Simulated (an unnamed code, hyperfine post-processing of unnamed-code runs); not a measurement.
**Fermi-contact shifts in Li2MnO2**

Wanted: contact shifts and dipolar anisotropies of 7Li and 17O in paramagnetic Li2MnO2 at 320 K.

Method: DFT, PBEsol+U, plane-wave PAW, default files (PAW set soft_2), collinear spin, scalar-relativistic, in the unnamed code.

## (1) Starting point

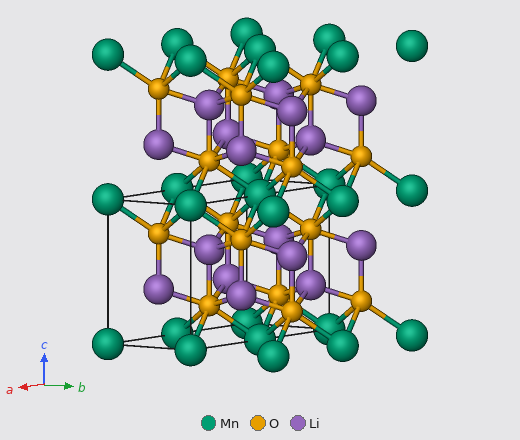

The starting structure, seen from a free direction (manganese teal, oxygen orange, lithium purple). 1×2×2 cells are drawn. Bonds to atoms that aren't drawn are left out. Some periodic images of atoms are drawn too.

The cell is an entry of the Crystallography Open Database; it need not be the form that is stable at ambient conditions. The run's cell holds 10 atoms, a multiple of the primitive cell, so that one ion can be reversed against another. The atoms were relaxed beforehand at this level of theory at fixed cell, with all moments parallel.

## (2) Saturated spin state

With all Mn moments parallel, the spin density at each nucleus is that of the fully magnetised paramagnet. A Hubbard U holds the open shell closer to the ion than the plain functional does, which changes how much spin reaches the ligands.

Input file input.yaml:

```yaml
crystal:
  lattice:
    - [6.39, 0.0, 0.0]
    - [-1.5975, 2.76695117, 0.0]
    - [0.0, 0.0, 5.303]
  atoms:
    - { symbol: Mn, position: [0.0, 0.0, 0.0], spin: 5.0 }
    - { symbol: Mn, position: [0.5, 0.0, 0.0], spin: 5.0 }
    - { symbol: O, position: [0.3333323204, 0.3333323204, 0.7530651281] }
    - { symbol: O, position: [0.8333323204, 0.3333323204, 0.7530651281] }
    - { symbol: O, position: [0.1666676796, 0.6666676796, 0.2469348719] }
    - { symbol: O, position: [0.6666676796, 0.6666676796, 0.2469348719] }
    - { symbol: Li, position: [0.1666669658, 0.6666669658, 0.6315400615] }
    - { symbol: Li, position: [0.6666669658, 0.6666669658, 0.6315400615] }
    - { symbol: Li, position: [0.3333330342, 0.3333330342, 0.3684599385] }
    - { symbol: Li, position: [0.8333330342, 0.3333330342, 0.3684599385] }
magnetization:
  spin_polarized: true
kpoints:
  mp_grid: { grid: [8, 8, 4] }
scf:
  lower_state_search: "off"
  occupations: { method: fermi_dirac, width: 0.02 }
hamiltonian:
  xc: pbesol
  hubbard: [{ species: Mn, l: d, u_eff: 3.9 }]
output:
  efg:
    contact_densities: true
    quadrupole_moments_barn: { Mn: 0.33, O: -0.02558, Li: -0.0401 }
  forces: false
  write_density: true
  write_potential: true
  elf: true
  volumetric_format: npy
```

The run is started by

```bash
$ dft run input.yaml --threads 4 --pin off --max-ram 8192MiB --backend cpu --events-out ev --progress --plain --runs-dir out
```

Numbers of over 12 decimals in the logs are rounded to 6 here.

Log:

```text
[a pick of lines, long numbers rounded; other set-up, energy and force rows are left out]
Functional definition: PBEsol
Crystal: 10 atoms, lattice volume = 93.761 Å³
Basis set: ecut = 420 eV, 1841 PW (Γ)
Symmetry: 8 space group operations
Magnetic group: BNS 164.85 (UNI 1315), of the structure as read, at distance tolerance 4.5e-5 Å
k-points: 90 of 256
Functional: x = pbesol(κ = 0.804, μ = 0.123457), c = pbesol(β = 0.046)
SCF iter   1: F=—  HF=-10802.573540 eV  |F-HF|=—  |Δ(HF+E_count)|=         —  Δρ=9.37e-2 (↑8.96e-2 ↓9.37e-2)  dr2=2.42e1  dr2_m=3.49e-1  M=10.000 μB ∫|m|=10.000 μB  β_m=0.30  ethr=3.10e-3  ⟨swp⟩=6.4  Hψ=32626  notcnv=0  defer=25
preconditioner: auto → Resta (q_TF=auto, 2.573 Å⁻¹)  ε∞=4.9  [insulator: Δε(μ)=0.683 eV  Ē_g=12.506 eV  σ=0.020 eV  W_gap=1.00  n_scr=34 (ndim 8)  ℏωp=24.9 eV  f_vac=0.000  D(μ)=0.00/eV (n_scr^D=0)  ε∞_Penn≈4.9]
SCF iter   2: F=—  HF=-10797.698600 eV  |F-HF|=—  |Δ(HF+E_count)|=    4.87e0  Δρ=3.36e-2 (↑3.36e-2 ↓2.26e-2)  dr2=2.41e0  dr2_m=5.29e-2  M=10.000 μB ∫|m|=10.000 μB  β_m=0.30  ethr=3.10e-3  ⟨swp⟩=3.0  Hψ=18968  notcnv=0  defer=1093
SCF iter   3: F=—  HF=-10797.271984 eV  |F-HF|=—  |Δ(HF+E_count)|=   4.27e-1  Δρ=1.79e-2 (↑1.79e-2 ↓1.49e-2)  dr2=9.17e-1  dr2_m=1.02e-2  M=10.000 μB ∫|m|=10.000 μB  β_m=0.52  ethr=3.10e-3  ⟨swp⟩=2.2  Hψ=10681  notcnv=0  defer=1093
SCF iter   4: F=—  HF=-10797.115186 eV  |F-HF|=—  |Δ(HF+E_count)|=   1.57e-1  Δρ=6.19e-3 (↑4.97e-3 ↓6.19e-3)  dr2=8.92e-2  dr2_m=2.01e-3  M=10.000 μB ∫|m|=10.000 μB  β_m=0.61  ethr=1.39e-3  ⟨swp⟩=2.6  Hψ=15283  notcnv=0  defer=1093
SCF iter   5: F=—  HF=-10797.139905 eV  |F-HF|=—  |Δ(HF+E_count)|=   2.47e-2  Δρ=3.03e-3 (↑3.03e-3 ↓2.20e-3)  dr2=2.12e-2  dr2_m=8.83e-4  M=10.000 μB ∫|m|=10.001 μB  β_m=0.71  ethr=1.35e-4  ⟨swp⟩=2.6  Hψ=16146  notcnv=0  defer=1078
SCF iter   6: F=—  HF=-10797.143657 eV  |F-HF|=—  |Δ(HF+E_count)|=   3.75e-3  Δρ=1.20e-3 (↑1.20e-3 ↓8.86e-4)  dr2=2.63e-3  dr2_m=4.09e-5  M=10.000 μB ∫|m|=10.001 μB  β_m=0.72  ethr=3.22e-5  ⟨swp⟩=2.3  Hψ=12593  notcnv=0  defer=1071
SCF iter   7: F=—  HF=-10797.143877 eV  |F-HF|=—  |Δ(HF+E_count)|=   2.21e-4  Δρ=4.04e-4 (↑4.04e-4 ↓2.23e-4)  dr2=2.46e-4  dr2_m=3.37e-5  M=10.000 μB ∫|m|=10.001 μB  β_m=0.86  ethr=3.99e-6  ⟨swp⟩=2.1  Hψ=12491  notcnv=0  defer=1065
SCF iter   8: F=—  HF=-10797.144070 eV  |F-HF|=—  |Δ(HF+E_count)|=   1.92e-4  Δρ=7.58e-5 (↑7.58e-5 ↓5.47e-5)  dr2=8.08e-6  dr2_m=2.31e-6  M=10.000 μB ∫|m|=10.001 μB  β_m=0.90  ethr=3.72e-7  ⟨swp⟩=2.0  Hψ=11823  notcnv=0  defer=1062
SCF iter   9: F=—  HF=-10797.144079 eV  |F-HF|=—  |Δ(HF+E_count)|=   8.82e-6  Δρ=1.69e-5 (↑1.69e-5 ↓1.41e-5)  dr2=8.88e-7  dr2_m=5.43e-8  M=10.000 μB ∫|m|=10.001 μB  β_m=0.95  ethr=1.22e-8  ⟨swp⟩=2.2  Hψ=10882  notcnv=0  defer=1062
iter 10 met the thresholds in force, and the SCF goes on: an eigenvalue changes by 0.063 meV, over its tolerance of 0.056 meV (output.eigenvalues, Limitations)
SCF iter  10: F=-10797.144079 eV  HF=-10797.144079 eV  |F-HF|=5.79e-9  |Δ(HF+E_count)|=   4.06e-7  Δρ=3.91e-6 (↑3.17e-6 ↓3.91e-6)  dr2=1.64e-8  dr2_m=6.36e-9  M=10.000 μB ∫|m|=10.001 μB  β_m=0.98  ethr=1.52e-10  ⟨swp⟩=8.1  Hψ=33907  notcnv=0
SCF iter  11: F=-10797.144079 eV  HF=-10797.144079 eV  |F-HF|=5.46e-11  |Δ(HF+E_count)|=   9.98e-9  Δρ=4.65e-7 (↑4.65e-7 ↓3.13e-7)  dr2=3.20e-10  dr2_m=4.21e-11  M=10.000 μB ∫|m|=10.001 μB  ethr=2.49e-11  ⟨swp⟩=1.0  Hψ=19946  notcnv=0
SCF 1 converged in 11 iterations: F = -10797.144079 eV  dr2 = 3.20e-10
SCF converged after 11 iterations
an eigenvalue changed by more than its tolerance at an iteration that met the thresholds in force, so the SCF went on 1 time: the last check found none over its tolerance
Magnetization: 10.0000 μB (38.0000 up, 28.0000 down)
Absolute magnetization: 10.0006 μB (∫|ρ↑−ρ↓|, with the PAW one-centre terms)
Per-site moments (μB) at R_I (Å): [(4.277272, 0.933147), (4.277272, 0.933147), (0.084935, 0.806010), (0.084935, 0.806010), (0.084935, 0.806010), (0.084935, 0.806010), (0.00481189, 0.806010), (0.00481189, 0.806010), (0.00481189, 0.806010), (0.00481189, 0.806010)]
Free energy (F): -10797.144079 eV
Fermi energy:    8.739277 eV
--- PAW observables at the nuclei: V_zz in 10²¹ V/m², potentials from the cell's mean, atoms counted from 1 ---
  atom   1  Mn V_zz =    -0.143621   η = 0.0060   by run symmetry: allowed   C_q = -1.1460 MHz
            electrostatic potential = -3027.243636 V   contact ρ = 87575.693258 e/Å³   contact ρ_s (e/Å³): all electrons -4.075873, valence +5.786169
  atom   2  Mn V_zz =    -0.143621   η = 0.0060   by run symmetry: allowed   C_q = -1.1460 MHz
            electrostatic potential = -3027.243636 V   contact ρ = 87575.693258 e/Å³   contact ρ_s (e/Å³): all electrons -4.075873, valence +5.786169
  atom   3  O  V_zz =    +0.444294   η = 0.0025   by run symmetry: allowed   C_q = -0.2748 MHz
            electrostatic potential = -622.208475 V   contact ρ = 2142.830455 e/Å³   contact ρ_s (e/Å³): all electrons +1.075213, valence +1.206244
  atom   4  O  V_zz =    +0.444294   η = 0.0025   by run symmetry: allowed   C_q = -0.2748 MHz
            electrostatic potential = -622.208475 V   contact ρ = 2142.830455 e/Å³   contact ρ_s (e/Å³): all electrons +1.075213, valence +1.206244
  atom   5  O  V_zz =    +0.444294   η = 0.0025   by run symmetry: allowed   C_q = -0.2748 MHz
            electrostatic potential = -622.208475 V   contact ρ = 2142.830455 e/Å³   contact ρ_s (e/Å³): all electrons +1.075213, valence +1.206244
  atom   6  O  V_zz =    +0.444294   η = 0.0025   by run symmetry: allowed   C_q = -0.2748 MHz
            electrostatic potential = -622.208475 V   contact ρ = 2142.830455 e/Å³   contact ρ_s (e/Å³): all electrons +1.075213, valence +1.206244
  atom   7  Li V_zz =    +0.071909   η = 0.0004   by run symmetry: allowed   C_q = -0.0697 MHz
            electrostatic potential = -170.330330 V   contact ρ = 93.192191 e/Å³   contact ρ_s (e/Å³): all electrons +0.031616, valence +0.031822
  atom   8  Li V_zz =    +0.071909   η = 0.0004   by run symmetry: allowed   C_q = -0.0697 MHz
            electrostatic potential = -170.330330 V   contact ρ = 93.192191 e/Å³   contact ρ_s (e/Å³): all electrons +0.031616, valence +0.031822
  atom   9  Li V_zz =    +0.071909   η = 0.0004   by run symmetry: allowed   C_q = -0.0697 MHz
            electrostatic potential = -170.330330 V   contact ρ = 93.192191 e/Å³   contact ρ_s (e/Å³): all electrons +0.031616, valence +0.031822
  atom  10  Li V_zz =    +0.071909   η = 0.0004   by run symmetry: allowed   C_q = -0.0697 MHz
            electrostatic potential = -170.330330 V   contact ρ = 93.192191 e/Å³   contact ρ_s (e/Å³): all electrons +0.031616, valence +0.031822
--- Band table (eV; the first three rows and the last of 180) ---
  k-point 0 ↑: bands = ["-72.5375", "-72.5342", "-41.4422", "-41.4243", "-41.4182", "-41.4124", "-41.4026", "-41.4026", "-35.7985", "-35.7257", "-35.6708", "-35.6238", "-9.8378", "-9.3266", "-9.2275", "-9.2258", "1.5790", "1.7752", "2.6908", "2.8783", "2.8783", "2.9770", "3.4467", "4.1477", "4.1477", "4.1562", "4.6578", "4.6591", "4.8106", "4.8477", "5.3796", "6.0302", "6.0409", "6.0409", "7.1611", "7.3070", "7.3070", "7.4539", "9.9363", "13.8381", "13.9530", "14.0189", "15.3283", "15.8246", "17.6612", "19.1113", "19.2296", "19.5733"]
  k-point 1 ↑: bands = ["-72.5373", "-72.5342", "-41.4422", "-41.4244", "-41.4182", "-41.4124", "-41.4026", "-41.4026", "-35.7978", "-35.7271", "-35.6697", "-35.6245", "-9.8024", "-9.3358", "-9.2771", "-9.2179", "1.8283", "1.8476", "2.7238", "2.8956", "2.8956", "2.9084", "3.2607", "4.1107", "4.1436", "4.1436", "4.6579", "4.7517", "4.9010", "5.0027", "5.4192", "5.5622", "5.9302", "5.9302", "7.1638", "7.2904", "7.4208", "7.4208", "10.5762", "12.5503", "13.3095", "14.6997", "15.7119", "15.7659", "18.1090", "18.6841", "19.4553", "19.4729"]
  k-point 2 ↑: bands = ["-72.5372", "-72.5342", "-41.4421", "-41.4244", "-41.4182", "-41.4124", "-41.4026", "-41.4026", "-35.7970", "-35.7286", "-35.6686", "-35.6251", "-9.7593", "-9.3438", "-9.3343", "-9.2108", "1.8840", "2.1973", "2.8474", "2.8575", "2.9132", "2.9132", "2.9842", "4.0762", "4.1395", "4.1395", "4.4636", "4.6581", "5.1846", "5.2115", "5.2683", "5.4053", "5.8332", "5.8332", "7.1030", "7.1584", "7.5208", "7.5209", "11.4062", "11.9436", "12.5822", "14.5676", "15.5406", "16.0778", "18.1900", "19.2719", "19.3841", "19.3841"]
  k-point 89 ↓: bands = ["-67.5797", "-67.5797", "-36.5747", "-36.5747", "-36.5547", "-36.5547", "-36.5479", "-36.5479", "-35.7170", "-35.7170", "-35.6606", "-35.6606", "-9.0569", "-9.0569", "-8.9807", "-8.9807", "3.5501", "3.5501", "3.7075", "3.7075", "4.5563", "4.5563", "4.6398", "4.6398", "5.1798", "5.1798", "5.3437", "5.3437", "11.7618", "11.7618", "12.1009", "12.1009", "12.8854", "12.8854", "12.9023", "12.9023", "13.1882", "13.1882", "14.4661", "14.4661", "14.6263", "14.6263", "17.6311", "17.6311", "17.9969", "17.9969", "19.5816", "19.5816"]
Occupation matrices written to <dir>
```

The job ended after 16 s (4 threads of Arm Neoverse V2, shared host; peak memory 0.94 GiB; 61 s of CPU time).

The cell holds 10.00 μB on 2 Mn, so S = 2.50. The contact field is B = (2μ₀/3) μB ρ_s, 7.769 T for 1 e/Å³, and A_iso = γB/(2πS) sums over all ions. The valence part leaves out the polarisation of the shells that the files keep in the core (H has none; for Li and Na most or all inner electrons count as valence):

```csv
site,atom,atoms in cell,links to Mn,field (T),valence part (T),A_iso (MHz)
Li,7,4,"9 Mn through links of 79° (6), 125° (3) and 164° (3)",0.246,0.247,1.63
O,3,4,bonded to 3 Mn at 2.26 Å,8.35,9.37,-19.3
```

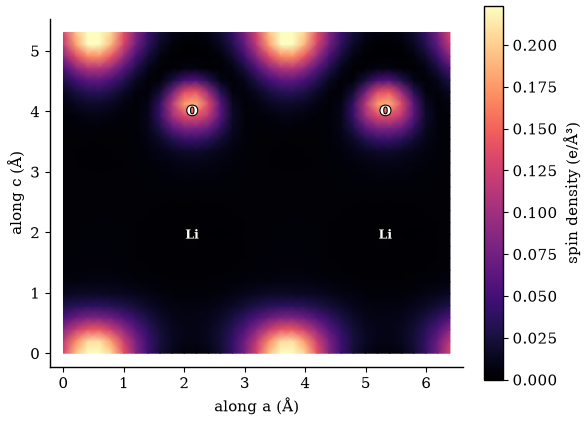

Spin density in the ac plane at fractional y = 0.333, with atoms of O and Li within 0.2 Å of it.

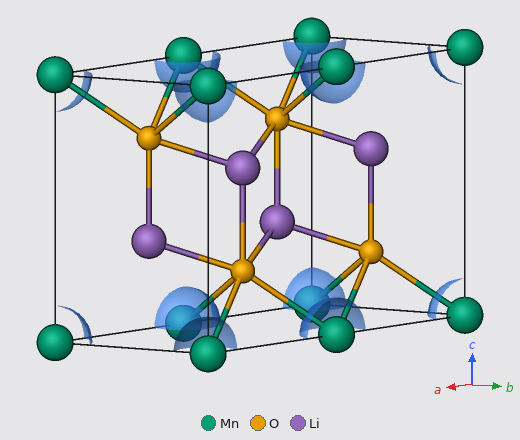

Surface of spin density = 0.65 e/Å³, which holds about 70 % of the integral of its size. Bonds to atoms that aren't drawn are left out.

## (3) Reversing single moments

Above the ordering point the moments are not free: their couplings set the Weiss constant, which scales every shift. Reversing one ion measures these couplings, and shows at once how much of each shift that ion sends.

input.yaml: that of step 2 with these lines changed.

```diff
@@ -6,4 +6,4 @@
   atoms:
-    - { symbol: Mn, position: [0.0, 0.0, 0.0], spin: 5.0 }
-    - { symbol: Mn, position: [0.5, 0.0, 0.0], spin: 5.0 }
+    - { symbol: Mn, position: [0.0, 0.0, 0.0], spin: -4.3 }
+    - { symbol: Mn, position: [0.5, 0.0, 0.0], spin: 4.3 }
     - { symbol: O, position: [0.3333323204, 0.3333323204, 0.7530651281] }
@@ -31,5 +31 @@
   forces: false
-  write_density: true
-  write_potential: true
-  elf: true
-  volumetric_format: npy
```

Log:

```text
[a pick of lines, long numbers rounded; other set-up, energy and force rows are left out]
[...]
atom   1  Mn V_zz =    -0.168328   η = 0.5655   by run symmetry: allowed   C_q = -1.3432 MHz
[...]
atom   2  Mn V_zz =    -0.168349   η = 0.5656   by run symmetry: allowed   C_q = -1.3433 MHz
[...]
atom   3  O  V_zz =    +0.418004   η = 0.0722   by run symmetry: allowed   C_q = -0.2585 MHz
[...]
atom   4  O  V_zz =    +0.418036   η = 0.0724   by run symmetry: allowed   C_q = -0.2586 MHz
[...]
atom   5  O  V_zz =    +0.418036   η = 0.0724   by run symmetry: allowed   C_q = -0.2586 MHz
[...]
atom   6  O  V_zz =    +0.418004   η = 0.0722   by run symmetry: allowed   C_q = -0.2585 MHz
[...]
atom   7  Li V_zz =    +0.071870   η = 0.0018   by run symmetry: allowed   C_q = -0.0697 MHz
[...]
atom   8  Li V_zz =    +0.071893   η = 0.0016   by run symmetry: allowed   C_q = -0.0697 MHz
[...]
atom   9  Li V_zz =    +0.071893   η = 0.0016   by run symmetry: allowed   C_q = -0.0697 MHz
[...]
atom  10  Li V_zz =    +0.071870   η = 0.0018   by run symmetry: allowed   C_q = -0.0697 MHz
[...]
Occupation matrices written to <dir>
```

Wall time 14 s (4 threads); peak memory 0.97 GiB; 55 s of CPU time.

The parallel state has -10797.1441 eV at zero smearing. Each flip reverses one ion with all its periodic images. It gives an energy and, by half the change of the contact field, the share of that set of ions in each shift at 320 K (ppm; atoms of one site can get unlike shares):

```csv
atom reversed,energy (eV),change (meV),Li,O
Mn1,-10797.1896,-45.5,115 / 1090,13800 / 27100
```

In mean-field theory Θ = ΔE (S + 1) / (6 S k_B): Θ = -123 K. Couplings between an ion and its own images are missing, and in this cell images lie no farther than 1.2 times the shortest distance between magnetic ions, so couplings that may matter are lost and this Θ is not relied on. Θ = 0 is used for the shifts.

## (4) The ladder of functionals

Spin transfer to the ligands hangs on how far the functional delocalises the open shell, so other levels show how much the fields depend on it.

Contact fields (T) with all moments parallel; times on 4 threads of Arm Neoverse V2, shared host. HSE06 ran on a 6×6×3 mesh, against 8×8×4 for the first row. r2SCANh ran on a 6×6×3 mesh, against 8×8×4 for the first row. Each level takes the cutoff that its files ask for.

```csv
level,moment (μB),time,Li,O
PBEsol +U Mn 3.9 eV,10.00,16 s,0.246,8.35
r2SCAN,10.00,31 s,0.181,11.3
r2SCAN +U Mn 1 eV,10.00,34 s,0.166,10.8
HSE06,10.00,75 s,0.163,9.20
r2SCANh,10.00,1.8 min,0.131,10.7
```

## (5) Scaling to the paramagnet

The shift is δ = B · g μB (S + 1) / (3 k_B (T − Θ)) with g = 2; at 320 K and Θ = 0 K one tesla gives 4898 ppm. The anisotropy is a sum over point dipoles on the Mn ions, scaled alike; on atoms bound to Mn, spin in their own p shell adds an anisotropy that this leaves out.

```csv
site,nucleus,δ_iso (ppm),with the calculated Θ,reduced anisotropy (ppm),asymmetry
Li,7Li,1200,868,2840,0.00
O,17O,40900,29500,-72,0.00
```

The reduced anisotropy is δ_zz − δ_iso, with zz the principal value farthest from δ_iso. The Weiss constant adds its own doubt: exchange couplings from semilocal functionals with a U can miss even their sign, and a Θ lower by 100 K would lower every shift by 24 %.

7Li MAS at 9.4 T (155.6 MHz), 20 kHz, 320 K; contact and dipolar shift alone, no orbital or quadrupolar part; the isotropic lines and the strongest sidebands, 30 of 38 lines. NMR lines, with heights relative to the strongest:

```csv
position (ppm),label,intensity
-339.8,Li -12,20
-211.2,Li -11,57
-82.6,Li -10,100
45.9,Li -9,95
174.5,Li -8,74
303.1,Li -7,53
431.7,Li -6,25
560.2,Li -5,25
688.8,Li -4,30
817.4,Li -3,44
946.0,Li -2,35
1074.5,Li -1,21
1203.1,Li centre,24
1331.7,Li +1,29
1460.2,Li +2,31
1588.8,Li +3,19
1717.4,Li +4,21
1846.0,Li +5,30
1974.5,Li +6,18
2103.1,Li +7,19
2231.7,Li +8,26
2360.3,Li +9,17
2488.8,Li +10,23
2746.0,Li +12,23
2874.5,Li +13,20
3003.1,Li +14,17
3260.3,Li +16,16
3388.8,Li +17,20
3517.4,Li +18,22
3646.0,Li +19,20
```

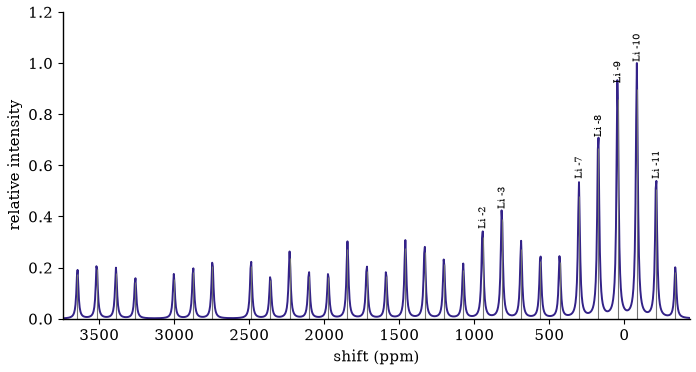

The NMR spectrum, broadened with Lorentzians of width 16 ppm; bars mark the lines.

## (6) Results

| Item | Value |
| --- | --- |
| spin of Mn | 2.50 |
| Weiss constant, mean field (rough, not used) | -123 K |
| 7Li contact shift at 320 K, Θ = 0 K | 1200 ppm |
| 17O contact shift at 320 K, Θ = 0 K | 40900 ppm |

**Reading.** At 320 K the Mn moments shift 7Li on Li by 1200 ppm and 17O on O by 40900 ppm, scaled with a pure Curie law. No measured Weiss constant is at hand, and the one from single flips is too rough to scale with, so the shifts are given for a pure Curie law; each 30 K of Θ would move them by about 9 %. The flip reverses only 4 of the 6 nearest couplings; if all are alike and farther ones are small, Θ would be near -185 K, and at 320 K every shift would be 0.63 times the value at Θ = 0. The calculated Θ of -123 K would multiply them by 0.72. Over the levels shown that keep the moment, the field at Li runs from 0.131 T (r2SCANh) to 0.246 T (PBEsol +U Mn 3.9 eV). 2 further runs of this session (trial settings, or flips that did not finish) are not shown. All this holds only well above the ordering temperature and the strongest exchange, neither of which is computed. The orbital (chemical) shift and the pseudocontact shift from g anisotropy are not included. For anions bound to the magnetic ion the point-dipole anisotropy lacks the spin in their own p orbitals, and their lines are broad and relax fast. The dipole sum is for a spherical crystallite; bulk susceptibility, which broadens real lines, and quadrupolar couplings are left out.

[Logs are printed without paths, hosts, clocks, repeated set-up lines and the standing remarks that a program may print on its own settings, such as how far it seeks lower states.]

[Hosts, paths, dates, database ids (printed as entryN), source tags and the programs' standing remarks are cut or masked in the printed files.]
